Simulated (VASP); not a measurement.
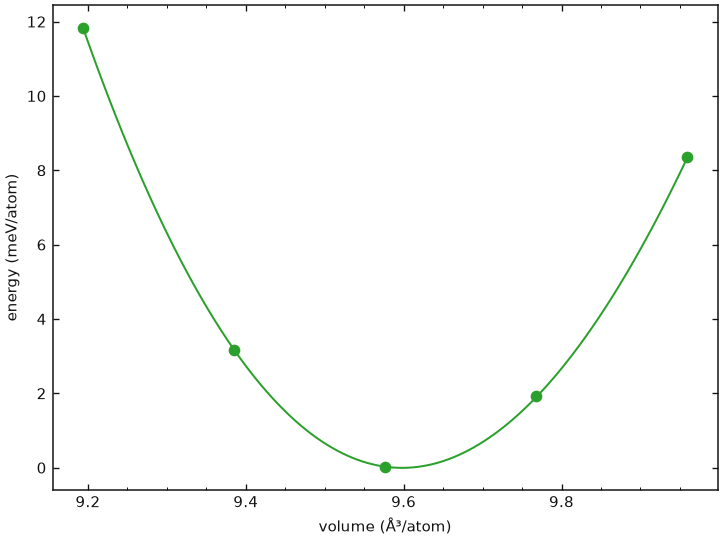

The picture above shows the energy against volume for FeO, space group Fm-3m (No. 225).

The given structure:
```
CELL_PARAMETERS angstrom
-1.50144 1.50144 2.12404
1.50144 -1.50144 2.12404
1.50144 1.50144 -2.12404
ATOMIC_POSITIONS crystal
Fe 0.00000 0.00000 0.00000
O 0.50000 0.50000 0.00000
```

How it was computed, with VASP 6.6.1: plane-wave DFT, collinear spins; energies at scaled volumes of the given cell, shape and fractions fixed, counted from the fit's minimum, third-order Birch-Murnaghan fit. Level: PBEsol, collinear spin.

k mesh 10×10×10; occupations Fermi–Dirac; smearing width 0.05 eV; potentials VASP PAW PBE potentials, recommended; wave cutoff 520 eV.

From this curve and the settings, what does the calculation give for the pressure at the same points?

The pressure falls from 9.35 GPa at volume 9.1934 Å³/atom to −7.41 GPa at 9.9596 Å³/atom, and changes sign near 9.59 Å³/atom.

```tsv
volume (Å³/atom)	pressure (GPa)
9.1934	9.35
9.3850	4.61
9.5765	0.19
9.7680	-3.83
9.9596	-7.41
```

Time and hardware: 6 timed runs behind this (PBEsol equation of state; inputs of 2 atoms) needed 19 to 98 s of wall time each (median 20 s), on one MPI rank of Intel Xeon 6975P-C (Granite Rapids). Launch command: `mpirun -np 1 vasp_std > vasp.out`. The hosts were shared with other jobs.
